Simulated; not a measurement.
**C2H9ClGaP: geometry relaxation**

- system: C2H9ClGaP
- method: RKS PBE0-D4/def2-TZVP

The geometry: PBE-D4/def2-SVP start. Figures and captions count atoms from 1; the log counts them from 0 in places.

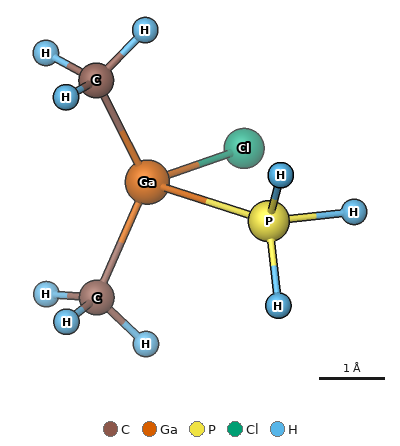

The starting structure (ball-and-stick view, seen at a tilt). Sticks mark near contacts.

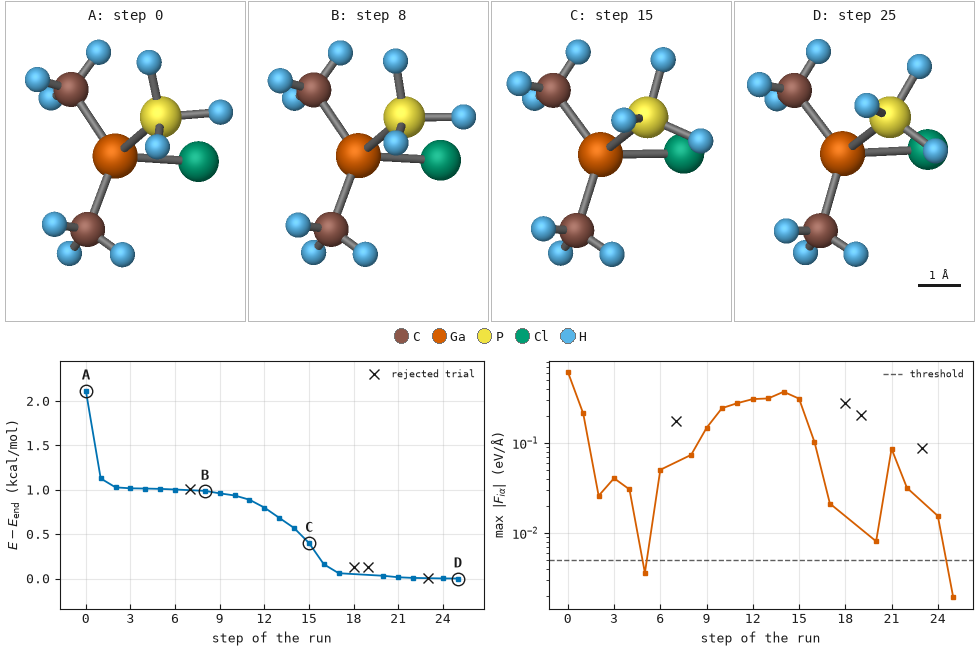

Frames of the relaxation (ball-and-stick view, seen at a tilt) above the curves, on which the letters mark them (the first geometry is step 0 here and step 1 in the log).

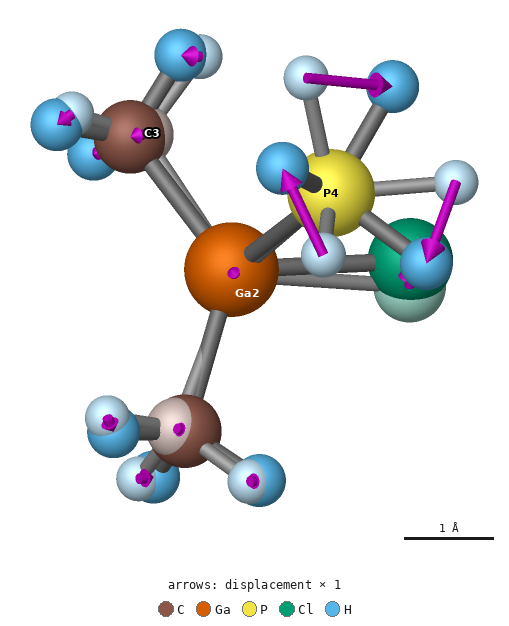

Start (faint) and end (solid) with the displacements as pink arrows, at true length (ball-and-stick view, seen at a tilt). The two geometries are laid on each other by the best rigid fit. Over 25 geometry steps the energy falls by 2.12 kcal/mol. The largest force component goes from 0.62 to 0.0019 eV/Å. The line search rejected the trial steps at points 7, 18, 19, 23 (counted from 0) and went back. H13 moves most after the best rigid fit: 1.22 Å. By element the largest moves are H 1.22 Å, Cl 0.34 Å, C 0.17 Å, Ga 0.11 Å, P 0.01 Å. Distances before and after: Ga2–P4 2.664 → 2.587 Å, P4–H12 1.434 → 1.414 Å, C1–H6 1.109 → 1.092 Å, C1–Ga2 1.981 → 1.969 Å. Among the angles that change: Ga2–P4–H13 123.3° → 113.0°, Ga2–P4–H12 122.5° → 130.2°, P4–Ga2–Cl5 92.1° → 85.8°. (Atoms are counted from 1 in the order of the input.)

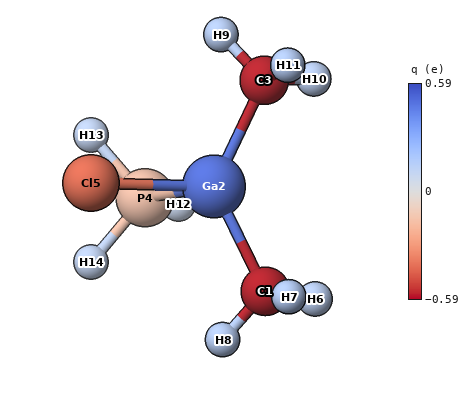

Mulliken charges, as the colour of each atom (ball-and-stick view, seen at an oblique angle; atoms are numbered from 1 in the order of the input; Mulliken charges depend strongly on the basis). By element: C −0.56, Ga +0.48, P −0.17, Cl −0.40 and H +0.10 to +0.14 e.

These pictures come from the run below.

### Input
```yaml
crystal:
  periodic: [false, false, false]
  atoms:
    - {symbol: C, position_ang: [-1.822284, 0.987425, 0.313029]}
    - {symbol: Ga, position_ang: [0.065478, 0.725689, -0.226961]}
    - {symbol: C, position_ang: [1.700136, 0.877583, 0.880746]}
    - {symbol: P, position_ang: [0.034814, -1.906143, -0.638293]}
    - {symbol: Cl, position_ang: [0.425613, 1.142858, -2.385607]}
    - {symbol: H, position_ang: [-2.053020, 0.466421, 1.264572]}
    - {symbol: H, position_ang: [-2.013262, 2.070718, 0.460999]}
    - {symbol: H, position_ang: [-2.513558, 0.627815, -0.474481]}
    - {symbol: H, position_ang: [2.580171, 0.468830, 0.346334]}
    - {symbol: H, position_ang: [1.588931, 0.352710, 1.851329]}
    - {symbol: H, position_ang: [1.900369, 1.948316, 1.092066]}
    - {symbol: H, position_ang: [-1.120705, -2.713788, -0.377267]}
    - {symbol: H, position_ang: [0.998796, -2.802072, -0.070850]}
    - {symbol: H, position_ang: [0.215421, -2.275562, -2.007014]}
basis:
  gaussian: {orbitals: def2-TZVP}
hamiltonian: {xc: pbe0, dispersion: d4}
relax: {f_tol: 0.005, max_steps: 150}
```

Run as:
```bash
dft run in.yaml --threads 4 --pin off --events-out ev --progress --plain --max-ram 11315MiB
```

### Output
```
Functional definition: PBE0
  name "PBE0"
  cite "Adamo & Barone, J. Chem. Phys. 110, 6158 (1999) doi:10.1063/1.478522"
  cite "Perdew, Burke & Ernzerhof, Phys. Rev. Lett. 77, 3865 (1996) doi:10.1103/PhysRevLett.77.3865"
  parent pbe
  parameter a = 0.25
  parameter kappa = 0.804
  parameter beta = 0.06672455060314922
  exchange = (1 - a)*pbe_x(kappa = kappa, mu = beta*pi^2/3) + a*exact_x
  correlation = pbe_c(beta = beta)
1719 factors; their error is unknown
mean field evaluation 1: about -76384.8164 eV, gradient 7.3e1 eV
mean field evaluation 2: about -76379.4155 eV, gradient 8.4e1 eV
mean field evaluation 4: about -76396.1073 eV, gradient 3.5e0 eV
mean field evaluation 8: about -76396.1280 eV, gradient 4.0e-2 eV
mean field evaluation 16: about -76396.3486 eV, gradient 1.7e-4 eV
mean field -76396.34855791 eV, -2807.5140261984 hartree, gradient 3.6e-5 eV, S^2 0.000000; 0 other end points of the search recorded, 0 dependent functions left out
the calculation of the forces begins
reference -76396.34859682 eV, -2807.5140276281 hartree; 42, 42 occupied and 196, 196 virtual orbitals, 1719 factors
relax step   1: F+E_penalty+E_count = -76396.66187822 eV  Δ(F+E_penalty+E_count) = +0.000e0 eV  max|allowed force component| = 6.223e-1 eV/Å  Δτ_max = 0.0000 Å  (28 SCF iters, accepted)
these checks for a lower state are left out or cut short: starts, cluster_reference, orbital_swaps, neighbouring_geometries, increment
1719 factors; their error is unknown
mean field -76396.38948946 eV, -2807.5155304051 hartree, gradient 1.1e-5 eV, S^2 0.000000; 0 other end points of the search recorded, 0 dependent functions left out
[... from here on the field's lines of each further geometry are left out, up to the last ...]
relax step   2: F+E_penalty+E_count = -76396.70482264 eV  Δ(F+E_penalty+E_count) = -4.294e-2 eV  max|allowed force component| = 2.140e-1 eV/Å  Δτ_max = 0.0401 Å  (31 SCF iters, accepted)
relax step   3: F+E_penalty+E_count = -76396.70918551 eV  Δ(F+E_penalty+E_count) = -4.363e-3 eV  max|allowed force component| = 2.600e-2 eV/Å  Δτ_max = 0.0321 Å  (31 SCF iters, accepted)
relax step   4: F+E_penalty+E_count = -76396.70965013 eV  Δ(F+E_penalty+E_count) = -4.646e-4 eV  max|allowed force component| = 4.073e-2 eV/Å  Δτ_max = 0.0220 Å  (31 SCF iters, accepted)
relax step   5: F+E_penalty+E_count = -76396.70976264 eV  Δ(F+E_penalty+E_count) = -1.125e-4 eV  max|allowed force component| = 3.060e-2 eV/Å  Δτ_max = 0.0124 Å  (31 SCF iters, accepted)
relax step   6: F+E_penalty+E_count = -76396.70992737 eV  Δ(F+E_penalty+E_count) = -1.647e-4 eV  max|allowed force component| = 3.609e-3 eV/Å  Δτ_max = 0.0170 Å  (31 SCF iters, accepted)
relax step   7: F+E_penalty+E_count = -76396.71023754 eV  Δ(F+E_penalty+E_count) = -3.102e-4 eV  max|allowed force component| = 5.056e-2 eV/Å  Δτ_max = 0.0624 Å  (30 SCF iters, accepted)
relax step   8: F+E_penalty+E_count = -76396.71019308 eV  Δ(F+E_penalty+E_count) = +4.446e-5 eV  max|allowed force component| = 1.772e-1 eV/Å  Δτ_max = 0.0887 Å  (30 SCF iters, rejected (line search))
relax step   9: F+E_penalty+E_count = -76396.71088913 eV  Δ(F+E_penalty+E_count) = -6.516e-4 eV  max|allowed force component| = 7.412e-2 eV/Å  Δτ_max = 0.0428 Å  (30 SCF iters, accepted)
relax step  10: F+E_penalty+E_count = -76396.71211149 eV  Δ(F+E_penalty+E_count) = -1.222e-3 eV  max|allowed force component| = 1.479e-1 eV/Å  Δτ_max = 0.0976 Å  (30 SCF iters, accepted)
relax step  11: F+E_penalty+E_count = -76396.71314087 eV  Δ(F+E_penalty+E_count) = -1.029e-3 eV  max|allowed force component| = 2.451e-1 eV/Å  Δτ_max = 0.0773 Å  (30 SCF iters, accepted)
relax step  12: F+E_penalty+E_count = -76396.71522006 eV  Δ(F+E_penalty+E_count) = -2.079e-3 eV  max|allowed force component| = 2.788e-1 eV/Å  Δτ_max = 0.0845 Å  (30 SCF iters, accepted)
relax step  13: F+E_penalty+E_count = -76396.71904792 eV  Δ(F+E_penalty+E_count) = -3.828e-3 eV  max|allowed force component| = 3.093e-1 eV/Å  Δτ_max = 0.1095 Å  (29 SCF iters, accepted)
relax step  14: F+E_penalty+E_count = -76396.72406590 eV  Δ(F+E_penalty+E_count) = -5.018e-3 eV  max|allowed force component| = 3.143e-1 eV/Å  Δτ_max = 0.1029 Å  (29 SCF iters, accepted)
relax step  15: F+E_penalty+E_count = -76396.72905229 eV  Δ(F+E_penalty+E_count) = -4.986e-3 eV  max|allowed force component| = 3.730e-1 eV/Å  Δτ_max = 0.1462 Å  (28 SCF iters, accepted)
relax step  16: F+E_penalty+E_count = -76396.73634947 eV  Δ(F+E_penalty+E_count) = -7.297e-3 eV  max|allowed force component| = 3.126e-1 eV/Å  Δτ_max = 0.1000 Å  (30 SCF iters, accepted)
relax step  17: F+E_penalty+E_count = -76396.74677366 eV  Δ(F+E_penalty+E_count) = -1.042e-2 eV  max|allowed force component| = 1.031e-1 eV/Å  Δτ_max = 0.1408 Å  (28 SCF iters, accepted)
relax step  18: F+E_penalty+E_count = -76396.75114926 eV  Δ(F+E_penalty+E_count) = -4.376e-3 eV  max|allowed force component| = 2.130e-2 eV/Å  Δτ_max = 0.0957 Å  (30 SCF iters, accepted)
relax step  19: F+E_penalty+E_count = -76396.74795323 eV  Δ(F+E_penalty+E_count) = +3.196e-3 eV  max|allowed force component| = 2.779e-1 eV/Å  Δτ_max = 0.1954 Å  (28 SCF iters, rejected (line search))
relax step  20: F+E_penalty+E_count = -76396.74828166 eV  Δ(F+E_penalty+E_count) = +2.868e-3 eV  max|allowed force component| = 2.066e-1 eV/Å  Δτ_max = 0.0977 Å  (30 SCF iters, rejected (line search))
relax step  21: F+E_penalty+E_count = -76396.75240448 eV  Δ(F+E_penalty+E_count) = -1.255e-3 eV  max|allowed force component| = 8.099e-3 eV/Å  Δτ_max = 0.0476 Å  (30 SCF iters, accepted)
relax step  22: F+E_penalty+E_count = -76396.75312049 eV  Δ(F+E_penalty+E_count) = -7.160e-4 eV  max|allowed force component| = 8.661e-2 eV/Å  Δτ_max = 0.0989 Å  (30 SCF iters, accepted)
relax step  23: F+E_penalty+E_count = -76396.75344394 eV  Δ(F+E_penalty+E_count) = -3.235e-4 eV  max|allowed force component| = 3.183e-2 eV/Å  Δτ_max = 0.0238 Å  (31 SCF iters, accepted)
relax step  24: F+E_penalty+E_count = -76396.75332210 eV  Δ(F+E_penalty+E_count) = +1.218e-4 eV  max|allowed force component| = 8.881e-2 eV/Å  Δτ_max = 0.0121 Å  (32 SCF iters, rejected (line search))
relax step  25: F+E_penalty+E_count = -76396.75369557 eV  Δ(F+E_penalty+E_count) = -2.516e-4 eV  max|allowed force component| = 1.553e-2 eV/Å  Δτ_max = 0.0061 Å  (32 SCF iters, accepted)
the calculation of the forces begins
reference -76396.43446418 eV, -2807.5171831954 hartree; 42, 42 occupied and 196, 196 virtual orbitals, 1719 factors
relax step  26: F+E_penalty+E_count = -76396.75373600 eV  Δ(F+E_penalty+E_count) = -4.044e-5 eV  max|allowed force component| = 1.931e-3 eV/Å  Δτ_max = 0.0059 Å  (32 SCF iters, accepted)
1719 factors; their error is unknown
mean field -76396.43442536 eV, -2807.5171817688 hartree, gradient 2.0e-5 eV, S^2 0.000000; 1 other end points of the search recorded, 0 dependent functions left out
the calculation of the forces begins
reference -76396.43446418 eV, -2807.5171831954 hartree; 42, 42 occupied and 196, 196 virtual orbitals, 1719 factors
Total energy: -76396.75377482 eV, -2807.5289176452 hartree
Atom 0 at    -1.809337     1.060336     0.179316 Å, force    -0.000704     0.000899    -0.000146 eV/Å
Atom 1 at     0.082412     0.634794    -0.161765 Å, force     0.000351    -0.001931    -0.001426 eV/Å
Atom 2 at     1.621181     0.829209     1.050969 Å, force     0.000801     0.000944     0.000281 eV/Å
Atom 3 at     0.036546    -1.906162    -0.644887 Å, force     0.000059     0.001573    -0.000004 eV/Å
Atom 4 at     0.642987     0.864650    -2.304797 Å, force     0.000104    -0.000033     0.000009 eV/Å
Atom 5 at    -2.155762     0.626628     1.120154 Å, force    -0.000176    -0.000021    -0.000010 eV/Å
Atom 6 at    -1.931530     2.144381     0.244588 Å, force    -0.000780     0.000003     0.000203 eV/Å
Atom 7 at    -2.444000     0.701158    -0.632185 Å, force     0.001016    -0.000585     0.000082 eV/Å
Atom 8 at     2.514757     0.369509     0.626062 Å, force    -0.000818    -0.000313    -0.000198 eV/Å
Atom 9 at     1.422173     0.382967     2.027978 Å, force     0.000020     0.000099     0.000430 eV/Å
Atom 10 at     1.831555     1.890703     1.203624 Å, force     0.000622    -0.000027     0.000578 eV/Å
Atom 11 at    -0.258277    -2.992277     0.211710 Å, force     0.000168    -0.000841     0.000101 eV/Å
Atom 12 at     1.248197    -2.386483    -1.178356 Å, force    -0.000240     0.000176    -0.000210 eV/Å
Atom 13 at    -0.814001    -2.248612    -1.713808 Å, force    -0.000422     0.000057     0.000309 eV/Å
Dipole moment:    -0.165266    -0.762285     0.450118 e Å
```

### Trajectory as extended XYZ (Å, eV, eV/Å), 8 of the 26 frames kept, from step=1 to step=26
```
14
Properties=species:S:1:pos:R:3:forces:R:3 step=1 energy=-76396.66188
C    -1.8223    0.9874    0.3130   -0.3339   0.1168   0.0768
Ga    0.0655    0.7257   -0.2270    0.0006  -0.0388  -0.0257
C     1.7001    0.8776    0.8807    0.2989   0.0853   0.1774
P     0.0348   -1.9061   -0.6383   -0.0109  -0.6223  -0.2070
Cl    0.4256    1.1429   -2.3856   -0.0360  -0.0458   0.2188
H    -2.0530    0.4664    1.2646    0.1079   0.2536  -0.4655
H    -2.0133    2.0707    0.4610    0.0712  -0.5328  -0.0635
H    -2.5136    0.6278   -0.4745    0.3329   0.1727   0.3944
H     2.5802    0.4688    0.3463   -0.4266   0.1967   0.2702
H     1.5889    0.3527    1.8513    0.0573   0.2535  -0.4710
H     1.9004    1.9483    1.0921   -0.0790  -0.5193  -0.0880
H    -1.1207   -2.7138   -0.3773    0.3382   0.2739  -0.0654
H     0.9988   -2.8021   -0.0708   -0.2715   0.2933  -0.1552
H     0.2154   -2.2756   -2.0070   -0.0490   0.1132   0.4039
14
Properties=species:S:1:pos:R:3:forces:R:3 step=5 energy=-76396.70976
C    -1.8102    0.9868    0.3136   -0.0055  -0.0025  -0.0017
Ga    0.0614    0.6967   -0.2274    0.0028   0.0003  -0.0306
C     1.6819    0.8661    0.8789    0.0074  -0.0026   0.0014
P     0.0379   -1.9025   -0.6582    0.0005   0.0124   0.0033
Cl    0.4254    1.1366   -2.3680   -0.0047  -0.0093   0.0257
H    -2.0376    0.4853    1.2570   -0.0033  -0.0041   0.0051
H    -1.9867    2.0563    0.4513    0.0007   0.0061  -0.0015
H    -2.5010    0.6313   -0.4524    0.0008  -0.0005  -0.0021
H     2.5533    0.4599    0.3631    0.0010  -0.0014  -0.0015
H     1.5689    0.3578    1.8392    0.0006  -0.0035   0.0053
H     1.8757    1.9227    1.0794   -0.0008   0.0043  -0.0010
H    -1.0955   -2.6905   -0.3610   -0.0008  -0.0006   0.0011
H     1.0092   -2.7511   -0.0836    0.0021   0.0002  -0.0001
H     0.2043   -2.2847   -2.0034   -0.0009   0.0013  -0.0034
14
Properties=species:S:1:pos:R:3:forces:R:3 step=8 energy=-76396.71019 accepted=F
C    -1.8177    0.9974    0.2928    0.0070   0.0082   0.0037
Ga    0.0609    0.6917   -0.2209   -0.0089  -0.0131   0.0756
C     1.6758    0.8521    0.8990   -0.0156   0.0084   0.0029
P     0.0379   -1.8952   -0.6541    0.0147  -0.1772  -0.0223
Cl    0.4555    1.1142   -2.3527    0.0166   0.0210  -0.0673
H    -2.0675    0.4975    1.2322    0.0077   0.0144  -0.0178
H    -1.9864    2.0696    0.4254   -0.0015  -0.0190   0.0042
H    -2.4971    0.6481   -0.4866    0.0026   0.0007   0.0045
H     2.5459    0.4369    0.3876   -0.0047   0.0034   0.0027
H     1.5551    0.3479    1.8611   -0.0005   0.0108  -0.0127
H     1.8765    1.9089    1.0948    0.0014  -0.0154   0.0043
H    -1.0227   -2.7337   -0.2247    0.1105   0.0647  -0.0423
H     1.1143   -2.7031   -0.2056   -0.1198   0.0769  -0.0603
H     0.0565   -2.2615   -2.0196   -0.0096   0.0162   0.1247
14
Properties=species:S:1:pos:R:3:forces:R:3 step=12 energy=-76396.71522
C    -1.8158    1.0089    0.2675    0.0016  -0.0063  -0.0059
Ga    0.0681    0.6905   -0.2147   -0.0016  -0.0065   0.0037
C     1.6644    0.8484    0.9302   -0.0085  -0.0094   0.0022
P     0.0376   -1.8952   -0.6652    0.0095  -0.2788  -0.0347
Cl    0.5019    1.0990   -2.3466    0.0146   0.0122  -0.0225
H    -2.0802    0.5159    1.2061    0.0011   0.0046  -0.0054
H    -1.9826    2.0818    0.3922    0.0029  -0.0032   0.0013
H    -2.4859    0.6576   -0.5189    0.0018   0.0010   0.0041
H     2.5413    0.4286    0.4346   -0.0037   0.0014   0.0016
H     1.5249    0.3469    1.8908    0.0024   0.0036  -0.0013
H     1.8664    1.9040    1.1284   -0.0039  -0.0021   0.0005
H    -0.9080   -2.7727   -0.0670    0.1452   0.1049  -0.0816
H     1.2037   -2.6609   -0.3924   -0.1758   0.1147  -0.0548
H    -0.1488   -2.2820   -2.0162    0.0144   0.0640   0.1929
14
Properties=species:S:1:pos:R:3:forces:R:3 step=15 energy=-76396.72905
C    -1.8137    1.0270    0.2230   -0.0008   0.0210  -0.0124
Ga    0.0771    0.6791   -0.2059   -0.0137  -0.0085   0.0313
C     1.6450    0.8343    0.9764   -0.0007   0.0030   0.0116
P     0.0290   -1.8959   -0.6437    0.0867  -0.3730  -0.1253
Cl    0.5754    1.0465   -2.3348    0.0061  -0.0315   0.0079
H    -2.1073    0.5508    1.1613    0.0031  -0.0002  -0.0024
H    -1.9699    2.1035    0.3291   -0.0030  -0.0030   0.0019
H    -2.4688    0.6735   -0.5749   -0.0001  -0.0013   0.0014
H     2.5299    0.3988    0.5095   -0.0038   0.0024   0.0012
H     1.4753    0.3476    1.9399    0.0002   0.0019  -0.0068
H     1.8531    1.8902    1.1666    0.0021  -0.0010  -0.0001
H    -0.6566   -2.8792    0.1299    0.1426   0.1934  -0.1529
H     1.2906   -2.5569   -0.7220   -0.3071   0.1538  -0.0083
H    -0.4721   -2.2485   -1.9258    0.0884   0.0430   0.2531
14
Properties=species:S:1:pos:R:3:forces:R:3 step=19 energy=-76396.74795 accepted=F
C    -1.8101    1.0679    0.1777    0.0120  -0.0146   0.0114
Ga    0.0793    0.6277   -0.1601    0.0100  -0.0125  -0.0274
C     1.6157    0.8257    1.0558   -0.0046  -0.0053  -0.0093
P     0.0386   -1.9040   -0.6504    0.0957  -0.2464  -0.0785
Cl    0.6488    0.8300   -2.3081   -0.0092   0.0222   0.0167
H    -2.1584    0.6343    1.1183    0.0018   0.0083  -0.0073
H    -1.9237    2.1526    0.2455   -0.0057  -0.0009  -0.0029
H    -2.4475    0.7128   -0.6332   -0.0021   0.0046  -0.0070
H     2.5121    0.3723    0.6298   -0.0019   0.0045   0.0035
H     1.4179    0.3744    2.0309   -0.0013   0.0024  -0.0042
H     1.8183    1.8878    1.2125    0.0098   0.0062   0.0045
H    -0.2255   -2.9928    0.2305    0.0325   0.1405  -0.1831
H     1.2601   -2.3678   -1.2118   -0.2779   0.0772   0.1168
H    -0.8387   -2.2503   -1.7088    0.1408   0.0138   0.1667
14
Properties=species:S:1:pos:R:3:forces:R:3 step=22 energy=-76396.75312
C    -1.8101    1.0606    0.1802   -0.0048   0.0165   0.0026
Ga    0.0810    0.6337   -0.1619   -0.0062   0.0044   0.0114
C     1.6222    0.8286    1.0477    0.0048   0.0087   0.0041
P     0.0312   -1.9066   -0.6382    0.0480  -0.0820  -0.0535
Cl    0.6424    0.8602   -2.3050   -0.0033  -0.0073   0.0038
H    -2.1577    0.6259    1.1204    0.0044  -0.0001  -0.0052
H    -1.9309    2.1449    0.2476   -0.0019  -0.0066  -0.0003
H    -2.4453    0.7041   -0.6321    0.0017  -0.0018   0.0009
H     2.5161    0.3739    0.6181   -0.0031  -0.0008   0.0013
H     1.4280    0.3783    2.0238   -0.0005  -0.0008  -0.0013
H     1.8294    1.8904    1.2038   -0.0006  -0.0060  -0.0012
H    -0.2688   -3.0031    0.2082    0.0110   0.0526  -0.0364
H     1.2559   -2.3773   -1.1616   -0.0866   0.0190   0.0282
H    -0.8066   -2.2428   -1.7225    0.0371   0.0041   0.0457
14
Properties=species:S:1:pos:R:3:forces:R:3 step=26 energy=-76396.75374
C    -1.8093    1.0603    0.1793   -0.0007   0.0009  -0.0001
Ga    0.0824    0.6348   -0.1618    0.0004  -0.0019  -0.0014
C     1.6212    0.8292    1.0510    0.0008   0.0009   0.0003
P     0.0365   -1.9062   -0.6449    0.0001   0.0016   0.0000
Cl    0.6430    0.8647   -2.3048    0.0001   0.0000   0.0000
H    -2.1558    0.6266    1.1202   -0.0002   0.0000   0.0000
H    -1.9315    2.1444    0.2446   -0.0008   0.0000   0.0002
H    -2.4440    0.7012   -0.6322    0.0010  -0.0006   0.0001
H     2.5148    0.3695    0.6261   -0.0008  -0.0003  -0.0002
H     1.4222    0.3830    2.0280    0.0000   0.0001   0.0004
H     1.8316    1.8907    1.2036    0.0006   0.0000   0.0006
H    -0.2583   -2.9923    0.2117    0.0002  -0.0008   0.0001
H     1.2482   -2.3865   -1.1784   -0.0002   0.0002  -0.0002
H    -0.8140   -2.2486   -1.7138   -0.0004   0.0001   0.0003
```

### Results in brief

| quantity | value |
| --- | --- |
| outcome | converged |
| total energy | −76396.7538 eV |
| mean-field energy | −76396.4345 eV |
| dispersion energy | −0.3193 eV |
| SCF solution under orbital rotations | stable |
| largest force (length of the vector) at the end | 0.002 eV/Å |
| dipole moment | 4.33 D |
| hardware | 4 threads of Arm Neoverse V2, 23 GiB of memory available, shared host |
| wall time | 3.1 min (CPU time 12 min) |
| peak memory | 0.89 GiB |
